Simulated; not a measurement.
# Structure of Lu₂CdS₄

Lu₂CdS₄ in the cubic space group Fd3̄m, with a = 11.061 Å. Cell and atoms were relaxed with r²SCAN.

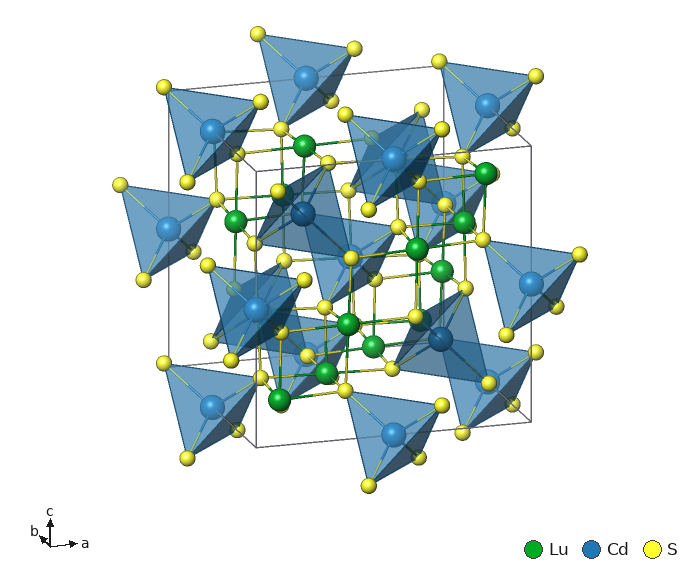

The Cd atoms sit inside the shaded polyhedra. Thin lines mark the conventional cell. Atoms beyond the cell are drawn where they complete the neighbours of those inside.

Each Lu has six S neighbours, 2.68 Å away, at the corners of an octahedron. Around each Cd lie four S, at the corners of a regular tetrahedron, 2.55 Å away. The LuS₆ octahedra share edges with one another. No two CdS₄ tetrahedra have an atom in common. Each S is bound to one Cd and three Lu. Taken together, the bonds run through the whole crystal in three dimensions.

The conventional cell holds 8 formula units in 1353.4 Å³, which makes a density of 5.80 g/cm³. The structure is taken as given: this run doesn't tell whether it is the form that the compound takes at room conditions.

The run (cell relaxation, r2SCAN, Lu2CdS4, 14 atoms, k-mesh 4×4×4, cutoff 500 eV) took 45 s on 4 threads of Arm Neoverse V1, shared host.
